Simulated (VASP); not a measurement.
# CdF2: X-ray absorption with a core hole, part 3 of 3

What does the core hole do to the absorption edge in CdF2? The cell has space group Fm-3m. The start is a cell from a database of measured crystal structures.

VASP 6.6.1, plane waves and PAW; the level of theory is named at each step.

So far. Step 3 (K edge, Wyckoff site F c, full hole): The smoothed xx curve reaches a tenth of its top at about 667 eV.

## (4) K edge, Wyckoff site F c, no hole (continued)

Level of this step: supercell core-hole method, PBE, no hole; plane waves and PAW (F, Cd, F) (VASP).

From OUTCAR (step 4):

```text
 Found     10 irreducible k-points:

   NELECT =     156.0000    total number of electrons

 the core state eigenenergies are
   1-  1s   -653.3928
   2-  1s -26513.0493  2s  -3930.1462  2p  -3525.3989  3s   -727.1883  3p   -594.4766
       3d   -386.9040  4s    -99.6937  4p    -60.8079
   3-  1s -26513.0493  2s  -3930.1462  2p  -3525.3989  3s   -727.1883  3p   -594.4766
       3d   -386.9040  4s    -99.6937  4p    -60.8079
   4-  1s -26513.0493  2s  -3930.1462  2p  -3525.3989  3s   -727.1883  3p   -594.4766
       3d   -386.9040  4s    -99.6937  4p    -60.8079
   5-  1s -26513.0493  2s  -3930.1462  2p  -3525.3989  3s   -727.1883  3p   -594.4766
       3d   -386.9040  4s    -99.6937  4p    -60.8079
   6-  1s -26513.0493  2s  -3930.1462  2p  -3525.3989  3s   -727.1883  3p   -594.4766
       3d   -386.9040  4s    -99.6937  4p    -60.8079
   7-  1s -26513.0493  2s  -3930.1462  2p  -3525.3989  3s   -727.1883  3p   -594.4766
       3d   -386.9040  4s    -99.6937  4p    -60.8079
   8-  1s   -653.3928
   9-  1s   -653.3928
  10-  1s   -653.3928
  11-  1s   -653.3928
  12-  1s   -653.3928
  13-  1s   -653.3928
  14-  1s   -653.3928
  15-  1s   -653.3928
  16-  1s   -653.3928
  17-  1s   -653.3928
  18-  1s   -653.3928

 E-fermi :  -0.9465

 k-point     1 :       0.0000    0.0000    0.0000
  band No.  band energies     occupation
    ...
     74      -1.6942      2.00000
     75      -1.5943      2.00000
     76      -1.5943      2.00000
     77      -1.4609      2.00000
     78      -1.4609      2.00000
     79       1.7516      0.00000
     80       5.8586      0.00000
     81       6.4519      0.00000
     82       6.4519      0.00000
     83       6.4732      0.00000
    ...

 k-point     2 :       0.3333   -0.0000   -0.0000
  band No.  band energies     occupation
    ...
     74      -1.6314      2.00000
     75      -1.6108      2.00000
     76      -1.5388      2.00000
     77      -1.4728      2.00000
     78      -1.4069      2.00000
     79       2.9405      0.00000
     80       5.1028      0.00000
     81       6.0106      0.00000
     82       6.0928      0.00000
     83       6.2136      0.00000
    ...

  Total       -5.2302218     -5.2302218     -5.1904102     -0.0196727      0.0184580      0.0184580
  in kB      -35.7154943    -35.7154943    -35.4436341     -0.1343385      0.1260434      0.1260434
  external PRESSURE =     -35.6248742 kB  Pullay stress =       0.0000000 kB

 POSITION                                       TOTAL-FORCE (eV/Angst)
 -----------------------------------------------------------------------------------
     -4.04100     -1.34700      1.34700        -0.000081     -0.000081      0.000268
     -2.69400     -0.00000     -2.69400         0.000000      0.000000      0.000001
     -2.69400     -2.69400      0.00000        -0.000000      0.000000      0.000001
      0.00000      0.00000      0.00000        -0.000000      0.000001     -0.000001
     -5.38800      0.00000      0.00000         0.000000     -0.000000      0.000001
     -2.69400      2.69400      0.00000         0.000001     -0.000000     -0.000001
     -2.69400     -0.00000      2.69400        -0.000000     -0.000000     -0.000001
     -1.34700     -1.34700     -1.34700        -0.000082     -0.000081      0.000268
     -4.04100     -4.04100     -1.34700        -0.000082     -0.000081      0.000268
     -4.04100      1.34700     -1.34700        -0.000081     -0.000082      0.000268
     -4.04100      1.34700      4.04100        -0.000081     -0.000082      0.000268
     -1.34700      1.34700      1.34700        -0.000081     -0.000081      0.000268
     -4.04100     -1.34700      4.04100         0.000081      0.000081     -0.000268
     -1.34700     -1.34700      1.34700         0.000081      0.000081     -0.000267
     -4.04100     -4.04100      1.34700         0.000081      0.000082     -0.000268
     -4.04100      1.34700      1.34700         0.000081      0.000081     -0.000267
     -6.73500     -1.34700      1.34700         0.000082      0.000081     -0.000268
     -4.04100     -1.34700     -1.34700         0.000081      0.000081     -0.000267
 -----------------------------------------------------------------------------------
    total drift:                                0.000003     -0.000003      0.000000

  FREE ENERGIE OF THE ION-ELECTRON SYSTEM (eV)
  ---------------------------------------------------
  free  energy   TOTEN  =       -65.3329655236 eV

  energy  without entropy=      -65.3329655236  energy(sigma->0) =      -65.33296552

[... 9 parts as in an earlier step ...]

[... 4 further parts left out ...]
```

Numbers from this step:

```
free energy (TOTEN) : -65.3330 eV
Fermi energy        : -0.9465 eV
```

The imaginary dielectric function times 10^5 has structure finer than the step of the table below, so its rows give means over 2 eV, whole bins alone (the curve runs from 662 to 707 eV). Peaks (eV: height): xx 669.5: 10.8, 672.4: 7.99, 675.9: 13.7, 684.3: 10.7, 694.8: 3.88, 699.3: 9.31; zz 669.5: 10.8, 672.4: 7.91, 675.9: 14.0, 684.5: 10.7, 693.4: 3.88, 699.2: 9.43.

Smoothed further by a Gaussian, to a width of roughly 1 to 1.2 eV in all; heights scale with one over the cell volume; the energy axis is the program's own, and the fall at its high end is where NBANDS ends. Table of imaginary dielectric function times 10^5 by photon energy; means over each step:

```tsv
photon energy (eV)	xx	zz
664	0.00318	0.00245
666	0.653	0.664
668	4.39	4.39
670	7.17	7.16
672	5.79	5.76
674	5.39	5.36
676	11.6	11.6
678	2.84	2.87
680	2.45	2.40
682	3.09	3.14
684	8.42	8.41
686	8.43	8.30
688	3.10	3.25
690	1.48	1.46
692	2.44	2.39
694	3.56	3.67
696	2.52	2.41
698	5.09	5.22
700	7.97	7.81
702	5.16	5.26
704	1.16	1.12
706	0.00114	0.00126
```

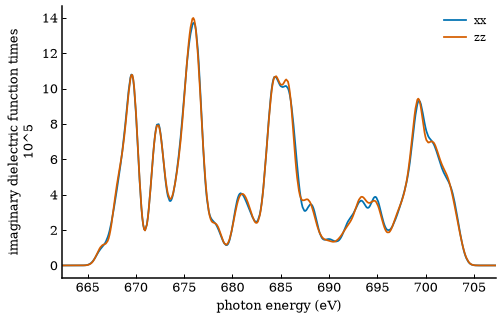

Imaginary dielectric function times 10^5, plotted against photon energy.

The smoothed xx curve reaches a tenth of its top at about 667 eV.

## (5) Summary

This step: supercell core-hole method, PBE; plane waves and PAW (VASP 6.6.1).

Derived from the runs above.

Core-hole runs:

```tsv
site	hole	cost (core minutes)
F c	full hole	5.07
F c	no hole	5.07
```

## (6) What came out

```json
{"K edge of F c, full hole": "xx reaches a tenth of its top at 667.06 eV on the program's axis; share within the next 5 eV of the next 20 eV: 24 %", "K edge of F c, no hole": "xx reaches a tenth of its top at 666.91 eV on the program's axis; share within the next 5 eV of the next 20 eV: 23 %"}
```

The F K edge, for light polarised along x, reaches a tenth of its top at 667.06 eV on the program's axis. That mark passes over any weaker pre-edge, and only dipole transitions enter. In the charged run (full hole) weight just under or at the onset may be a state bound to the hole or the highest filled band counted as a final state; this wasn't checked, so onset and share of that run are in doubt. Share of the first 20 eV of absorption that lies within 5 eV of the onset: 23 % with no hole and 24 % with full hole. Measured from each run's own onset, the share hardly changes. One site of the element was run (Wyckoff letter c). With 18 atoms and a 3×3×3 mesh the peak shapes still carry the imprint of the mesh, and the holes are close enough to feel one another. The fall at the high end is where NBANDS ends. The other core electrons stay frozen, so neither the program's energy axis nor the change of TOTEN is an excitation energy; spectra are aligned at the onset when set beside measurement. The given cell is kept, although it stands at -3.6 GPa at PBE and ENCUT = 400 eV, which holds the mismatch of the given cell with this functional and any basis-set error. Not tabulated here, as repeats of values shown or as unfit to read for their mesh, reference level or band range: gaps (K edge, supercell without a hole); pressures of a box with vacuum or a charge (K edge); core levels (K edge).

Wall times in the study that this comes from, which may hold more runs than are used here (VASP, PBE, CdF2, 18 atoms, k-mesh 3×3×3, cutoff 400 eV), all on 8 MPI ranks of Intel Xeon 6975P-C (Granite Rapids), shared host:

| run | wall time |
| --- | --- |
| SCF | 13 s |
| SCF and core-level spectrum, with a core hole | 38 s |
| SCF and core-level spectrum | 38 s |

[Lines on the potential files, build, host, timing and source positions are cut from VASP's logs without a mark.]

[Logs are printed without paths, hosts, clocks, repeated set-up lines and the standing remarks that a program may print on its own settings, such as how far it seeks lower states.]

[Hosts, paths, dates, database ids (printed as entryN), source tags and the programs' standing remarks are cut or masked in the printed files.]
